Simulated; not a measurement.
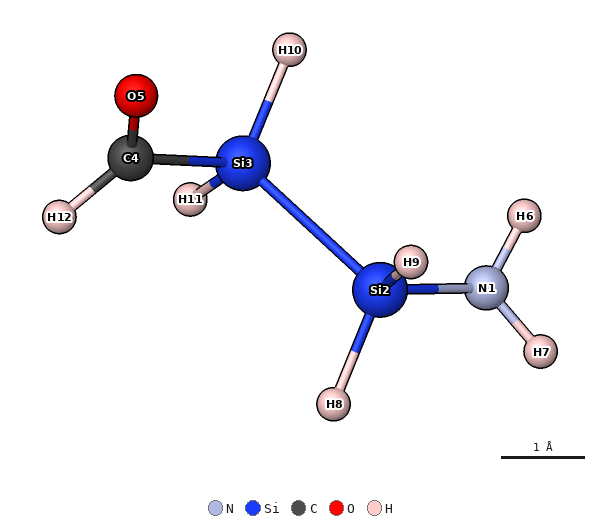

**Figure 1.** The structure as given in the input (ball-and-stick view, seen at a tilt; atoms are numbered from 1 in the order of the input). Bond lengths as drawn: C–H 1.12 Å, C–O 1.20 Å, C–Si 1.93 Å, H–N 1.01 Å, H–Si 1.49 Å, N–Si 1.72 Å and Si–Si 2.35 Å.

## Molecular dynamics of CH7NOSi2 (part 1 of 2)

The run: molecular dynamics of CH7NOSi2. Method and program: RKS PBE/def2-SVP.

The geometry comes from this level: PBE0-D4/def2-TZVP. Figures and captions count atoms from 1; the log counts them from 0 in places.

Output:
```
Functional definition: PBE
  name "PBE"
  cite "Perdew, Burke & Ernzerhof, Phys. Rev. Lett. 77, 3865 (1996) doi:10.1103/PhysRevLett.77.3865"
  parent pbe
  parameter kappa = 0.804
  parameter beta = 0.06672455060314922
  exchange = pbe_x(kappa = kappa, mu = beta*pi^2/3)
  correlation = pbe_c(beta = beta)
1271 factors; their error is unknown
mean field evaluation 1: about -20410.5184 eV, gradient 7.1e1 eV
mean field evaluation 2: about -20363.1350 eV, gradient 1.5e2 eV
mean field evaluation 4: about -20419.7150 eV, gradient 2.4e1 eV
mean field evaluation 8: about -20420.8412 eV, gradient 1.2e-1 eV
mean field evaluation 16: about -20420.7504 eV, gradient 5.1e-4 eV
mean field -20420.75035960 eV, -750.4487340336 hartree, gradient 2.8e-5 eV, S^2 0.000000; 0 other end points of the search recorded, 0 dependent functions left out
the calculation of the forces begins
reference -20420.75039866 eV, -750.4487354691 hartree; 28, 28 occupied and 85, 85 virtual orbitals, 1271 factors
md step     0: t =     0.00 fs  T =   500.0 K  F+E_penalty+E_count = -20420.75035960 eV  E_kin = 0.646300 eV  conserved = -20420.10405961 eV  (28 SCF iters)
these checks for a lower state are left out or cut short: starts, cluster_reference, orbital_swaps, neighbouring_geometries, increment
1271 factors; their error is unknown
mean field -20420.55395526 eV, -750.4415163073 hartree, gradient 1.7e-5 eV, S^2 0.000000; 0 other end points of the search recorded, 0 dependent functions left out
the calculation of the forces begins
reference -20420.55399458 eV, -750.4415177522 hartree; 28, 28 occupied and 85, 85 virtual orbitals, 1271 factors
md step     1: t =     2.00 fs  T =   396.6 K  F+E_penalty+E_count = -20420.55395526 eV  E_kin = 0.512623 eV  conserved = -20420.04133182 eV  (30 SCF iters)
[... from here on the SCF iterations and repeated set-up lines of each step are left out, up to the last step ...]
md step     2: t =     4.00 fs  T =   316.2 K  F+E_penalty+E_count = -20420.46118469 eV  E_kin = 0.408701 eV  conserved = -20420.05248389 eV  (30 SCF iters)
md step     3: t =     6.00 fs  T =   296.7 K  F+E_penalty+E_count = -20420.42821779 eV  E_kin = 0.383508 eV  conserved = -20420.04470956 eV  (30 SCF iters)
md step     4: t =     8.00 fs  T =   347.3 K  F+E_penalty+E_count = -20420.53096951 eV  E_kin = 0.448859 eV  conserved = -20420.08211079 eV  (30 SCF iters)
md step     5: t =    10.00 fs  T =   239.4 K  F+E_penalty+E_count = -20420.33269257 eV  E_kin = 0.309439 eV  conserved = -20420.02325396 eV  (30 SCF iters)
md step     6: t =    12.00 fs  T =   261.9 K  F+E_penalty+E_count = -20420.41545285 eV  E_kin = 0.338584 eV  conserved = -20420.07686897 eV  (30 SCF iters)
md step     7: t =    14.00 fs  T =   283.8 K  F+E_penalty+E_count = -20420.42240940 eV  E_kin = 0.366886 eV  conserved = -20420.05552340 eV  (30 SCF iters)
md step     8: t =    16.00 fs  T =   337.8 K  F+E_penalty+E_count = -20420.49831310 eV  E_kin = 0.436693 eV  conserved = -20420.06161982 eV  (30 SCF iters)
md step     9: t =    18.00 fs  T =   359.2 K  F+E_penalty+E_count = -20420.54448107 eV  E_kin = 0.464273 eV  conserved = -20420.08020842 eV  (30 SCF iters)
md step    10: t =    20.00 fs  T =   319.1 K  F+E_penalty+E_count = -20420.46448180 eV  E_kin = 0.412449 eV  conserved = -20420.05203305 eV  (30 SCF iters)
md step    11: t =    22.00 fs  T =   308.0 K  F+E_penalty+E_count = -20420.45655808 eV  E_kin = 0.398116 eV  conserved = -20420.05844249 eV  (30 SCF iters)
md step    12: t =    24.00 fs  T =   251.1 K  F+E_penalty+E_count = -20420.37199331 eV  E_kin = 0.324547 eV  conserved = -20420.04744624 eV  (30 SCF iters)
md step    13: t =    26.00 fs  T =   237.0 K  F+E_penalty+E_count = -20420.37831566 eV  E_kin = 0.306385 eV  conserved = -20420.07193067 eV  (30 SCF iters)
md step    14: t =    28.00 fs  T =   183.3 K  F+E_penalty+E_count = -20420.23925413 eV  E_kin = 0.236902 eV  conserved = -20420.00235238 eV  (30 SCF iters)
md step    15: t =    30.00 fs  T =   317.3 K  F+E_penalty+E_count = -20420.49777382 eV  E_kin = 0.410143 eV  conserved = -20420.08763125 eV  (30 SCF iters)
md step    16: t =    32.00 fs  T =   271.0 K  F+E_penalty+E_count = -20420.39466074 eV  E_kin = 0.350331 eV  conserved = -20420.04432938 eV  (30 SCF iters)
md step    17: t =    34.00 fs  T =   287.7 K  F+E_penalty+E_count = -20420.42426914 eV  E_kin = 0.371859 eV  conserved = -20420.05241055 eV  (30 SCF iters)
md step    18: t =    36.00 fs  T =   313.9 K  F+E_penalty+E_count = -20420.45905915 eV  E_kin = 0.405794 eV  conserved = -20420.05326497 eV  (29 SCF iters)
md step    19: t =    38.00 fs  T =   334.1 K  F+E_penalty+E_count = -20420.52035148 eV  E_kin = 0.431814 eV  conserved = -20420.08853718 eV  (30 SCF iters)
md step    20: t =    40.00 fs  T =   253.0 K  F+E_penalty+E_count = -20420.38312635 eV  E_kin = 0.327001 eV  conserved = -20420.05612508 eV  (30 SCF iters)
md step    21: t =    42.00 fs  T =   211.4 K  F+E_penalty+E_count = -20420.32707447 eV  E_kin = 0.273218 eV  conserved = -20420.05385621 eV  (30 SCF iters)
md step    22: t =    44.00 fs  T =   232.5 K  F+E_penalty+E_count = -20420.38635092 eV  E_kin = 0.300549 eV  conserved = -20420.08580214 eV  (30 SCF iters)
md step    23: t =    46.00 fs  T =   226.6 K  F+E_penalty+E_count = -20420.33833596 eV  E_kin = 0.292940 eV  conserved = -20420.04539641 eV  (30 SCF iters)
md step    24: t =    48.00 fs  T =   241.3 K  F+E_penalty+E_count = -20420.37365867 eV  E_kin = 0.311950 eV  conserved = -20420.06170879 eV  (29 SCF iters)
md step    25: t =    50.00 fs  T =   179.0 K  F+E_penalty+E_count = -20420.26086755 eV  E_kin = 0.231387 eV  conserved = -20420.02948093 eV  (30 SCF iters)
md step    26: t =    52.00 fs  T =   291.4 K  F+E_penalty+E_count = -20420.44475383 eV  E_kin = 0.376709 eV  conserved = -20420.06804443 eV  (30 SCF iters)
md step    27: t =    54.00 fs  T =   345.7 K  F+E_penalty+E_count = -20420.47861881 eV  E_kin = 0.446812 eV  conserved = -20420.03180698 eV  (30 SCF iters)
md step    28: t =    56.00 fs  T =   328.7 K  F+E_penalty+E_count = -20420.49448298 eV  E_kin = 0.424895 eV  conserved = -20420.06958819 eV  (30 SCF iters)
md step    29: t =    58.00 fs  T =   214.7 K  F+E_penalty+E_count = -20420.30688297 eV  E_kin = 0.277571 eV  conserved = -20420.02931191 eV  (30 SCF iters)
these checks for a lower state are left out or cut short: starts, cluster_reference, orbital_swaps, neighbouring_geometries, increment
1271 factors; their error is unknown
mean field -20420.39820652 eV, -750.4357926464 hartree, gradient 1.9e-5 eV, S^2 0.000000; 0 other end points of the search recorded, 0 dependent functions left out
the calculation of the forces begins
reference -20420.39824621 eV, -750.4357941052 hartree; 28, 28 occupied and 85, 85 virtual orbitals, 1271 factors
1271 factors; their error is unknown
mean field evaluation 256: about -20419.4545 eV, gradient 2.3e1 eV
mean field -20420.39820652 eV, -750.4357926464 hartree, gradient 1.9e-5 eV, S^2 0.000000; 1 other end points of the search recorded, 0 dependent functions left out
the calculation of the forces begins
reference -20420.39824621 eV, -750.4357941052 hartree; 28, 28 occupied and 85, 85 virtual orbitals, 1271 factors
md step    30: t =    60.00 fs  T =   256.4 K  F+E_penalty+E_count = -20420.39820652 eV  E_kin = 0.331461 eV  conserved = -20420.06674546 eV  (30 SCF iters)
```

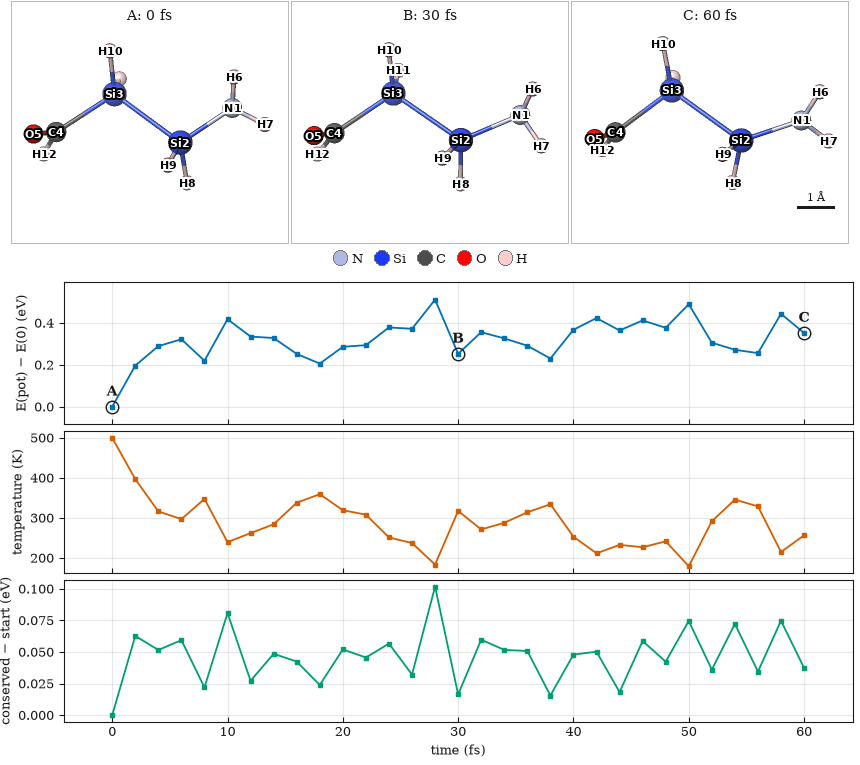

**Figure 2.** Frames of the molecular dynamics (ball-and-stick, seen at a tilt) above the curves, on which the letters mark them. The trajectory kept here has 31 frames over 60 fs. The temperature starts at 500 K, ranges from 179 to 500 K and averages 269 K over the second half. The potential energy ends 0.352 eV above its first value. The conserved quantity stays within 0.1 eV. After an unweighted best fit of the last frame on the first, the root-mean-square displacement is 0.33 Å, and H6 has moved furthest (0.67 Å).

```
Total energy: -20420.39824621 eV, -750.4357941052 hartree
Atom 0 at    -0.126938     2.292519     1.309486 Å, force    -0.506719     1.028167     1.106119 eV/Å
Atom 1 at    -0.450038     1.028129     0.146482 Å, force     1.698382    -0.472247     0.274618 eV/Å
Atom 2 at     0.677513    -1.183920     0.151335 Å, force    -0.212159     0.610148     0.385600 eV/Å
Atom 3 at    -0.068190    -2.088114    -1.425074 Å, force    -0.851576    -0.800490     3.051746 eV/Å
Atom 4 at     0.270467    -1.947835    -2.548533 Å, force     0.786318     0.497869    -2.695372 eV/Å
Atom 5 at     0.725118     2.833809     1.592330 Å, force    -0.567804    -0.995809    -0.739911 eV/Å
Atom 6 at    -0.915899     2.724145     1.848565 Å, force     0.549201    -0.665330    -0.598248 eV/Å
Atom 7 at    -1.821906     0.553663     0.139065 Å, force    -1.088344     0.057372     0.378883 eV/Å
Atom 8 at    -0.177909     1.418740    -1.248664 Å, force     0.170296     0.292758    -0.598238 eV/Å
Atom 9 at     2.170642    -1.196374     0.016046 Å, force     0.141234     0.158227    -0.070331 eV/Å
Atom 10 at     0.365463    -2.052849     1.369031 Å, force    -0.074652     0.171486    -0.247726 eV/Å
Atom 11 at    -0.870031    -2.859361    -1.123097 Å, force    -0.044176     0.117847    -0.247141 eV/Å
Dipole moment:    -0.134368     0.464211     0.607390 e Å
```

Trajectory as extended XYZ (Å, eV, eV/Å), 18 of the 31 frames kept, from step=0 to step=30:
```
12
Properties=species:S:1:pos:R:3:forces:R:3 step=0 time_fs=0.0 energy=-20420.75036 temperature=500.0
N     0.0859    2.0255    1.3425   -0.0378  -0.2880   0.2936
Si   -0.5726    1.0097    0.1179    0.0140  -0.2152  -0.1958
Si    0.6039   -1.0219    0.1053   -0.1214   0.0783   0.0024
C    -0.0517   -2.0848   -1.3639   -0.0922   0.0589   0.6331
O     0.4081   -2.0065   -2.4743    0.5315   0.1416  -1.1876
H     1.0701    2.2401    1.3429    0.6621   0.1466   0.0025
H    -0.4510    2.8093    1.6786   -0.3638   0.5348   0.2394
H    -1.9986    0.7647    0.4642   -0.3170  -0.0770   0.0631
H    -0.5451    1.5534   -1.2740   -0.0135   0.0702  -0.3724
H     2.0595   -0.8003   -0.1032    0.3091   0.0676  -0.0343
H     0.3802   -1.7721    1.3722   -0.0434  -0.1284   0.3172
H    -0.9117   -2.7726   -1.1743   -0.5275  -0.3895   0.2388
12
Properties=species:S:1:pos:R:3:forces:R:3 step=2 time_fs=4.0 energy=-20420.46119 temperature=316.2
N     0.0491    2.0593    1.3561    1.3683   0.3100   0.1117
Si   -0.5447    0.9966    0.1247   -1.8880   0.3504  -0.3132
Si    0.6006   -1.0264    0.1101    0.0753   0.3286  -1.0032
C    -0.0470   -2.0883   -1.3834   -2.2964  -1.1486   2.6684
O     0.4004   -2.0020   -2.4715    1.2101   0.2684  -2.8264
H     1.0723    2.2342    1.1729   -1.0845   0.3237   0.6080
H    -0.4717    2.8930    1.6878    0.4341  -0.4439  -0.3446
H    -2.0755    0.7598    0.5179    1.1326   0.0639  -0.5065
H    -0.4612    1.5727   -1.3120   -0.1461  -0.2949   0.3932
H     2.0372   -0.8236   -0.2331    0.3077   0.0505   0.1993
H     0.3519   -1.7712    1.3200   -0.0298  -0.5954   1.0922
H    -0.9593   -2.8513   -1.1731    0.9168   0.7874  -0.0789
12
Properties=species:S:1:pos:R:3:forces:R:3 step=4 time_fs=8.0 energy=-20420.53097 temperature=347.3
N     0.0215    2.0933    1.3703    1.8502  -0.8971  -0.6201
Si   -0.5263    0.9854    0.1301   -1.4008   0.9091  -0.0267
Si    0.5979   -1.0296    0.1104    0.4542  -0.7538   0.1755
C    -0.0678   -2.1045   -1.3735    0.3218   0.3790  -0.3098
O     0.4030   -1.9953   -2.4926   -0.0542  -0.0029   0.0722
H     1.0094    2.2905    1.0894   -0.5590   0.3716   0.7378
H    -0.4494    2.9395    1.6575   -0.3945   0.4319  -0.0660
H    -1.9998    0.7617    0.5005    0.3483  -0.1242  -0.3980
H    -0.3984    1.5513   -1.2991   -0.1582  -0.2610   0.2853
H     2.0552   -0.8401   -0.3312   -0.3239  -0.0616   0.5149
H     0.3246   -1.8425    1.4052    0.3793   0.4081  -0.4903
H    -0.8925   -2.8310   -1.1792   -0.4631  -0.3990   0.1252
12
Properties=species:S:1:pos:R:3:forces:R:3 step=5 time_fs=10.0 energy=-20420.33269 temperature=239.4
N     0.0172    2.1070    1.3747   -2.0550  -0.7130   0.5885
Si   -0.5203    0.9815    0.1326   -0.3629   1.0501   0.1760
Si    0.5973   -1.0324    0.1105    0.4518  -1.0331   0.4286
C    -0.0796   -2.1126   -1.3671    1.8687   1.3855  -1.7903
O     0.4050   -1.9917   -2.5050   -0.7258  -0.1843   1.5070
H     0.9133    2.3361    1.0955    3.1587   1.0474  -0.3461
H    -0.4561    2.9870    1.6383   -0.2040  -0.5312  -0.3055
H    -1.9291    0.7580    0.4663   -0.8020  -0.3063  -0.1097
H    -0.3764    1.5240   -1.2726   -0.1081  -0.0790  -0.1141
H     2.0506   -0.8511   -0.3533   -0.3414  -0.0697   0.5464
H     0.3293   -1.8640    1.4340    0.4398   0.6167  -0.8304
H    -0.8653   -2.8260   -1.1784   -1.3198  -1.1831   0.2496
12
Properties=species:S:1:pos:R:3:forces:R:3 step=7 time_fs=14.0 energy=-20420.42241 temperature=283.8
N    -0.0015    2.1315    1.3865    2.7828   0.7019  -0.8140
Si   -0.5087    0.9781    0.1385    0.2068   0.9742   0.4933
Si    0.5978   -1.0423    0.1124    0.0140  -0.7566   0.0547
C    -0.0869   -2.1177   -1.3729    0.3368  -0.2991  -1.9127
O     0.4028   -1.9861   -2.5169   -1.1663  -0.3274   2.3154
H     0.9841    2.5119    1.0924   -1.7386  -0.9251   0.7989
H    -0.4956    3.0127    1.5647   -0.5930  -0.2303  -0.1409
H    -1.9115    0.7113    0.3941   -1.0492  -0.2465   0.0844
H    -0.3425    1.4675   -1.2487   -0.0353   0.1843  -0.6173
H     2.0117   -0.8796   -0.3378    0.3082   0.0285   0.2927
H     0.3870   -1.8390    1.3992    0.2311   0.1818  -0.2437
H    -0.9260   -2.9186   -1.1586    0.7027   0.7143  -0.3108
```

Cost: the run behind this (12 atoms in its input) took 36 s of wall time on 4 threads of Arm Neoverse V1. Launch command: `dft run in.yaml --threads 4 --pin off --events-out ev --progress --plain --max-ram 10444MiB`. The host was shared with other jobs. The program was a development build.
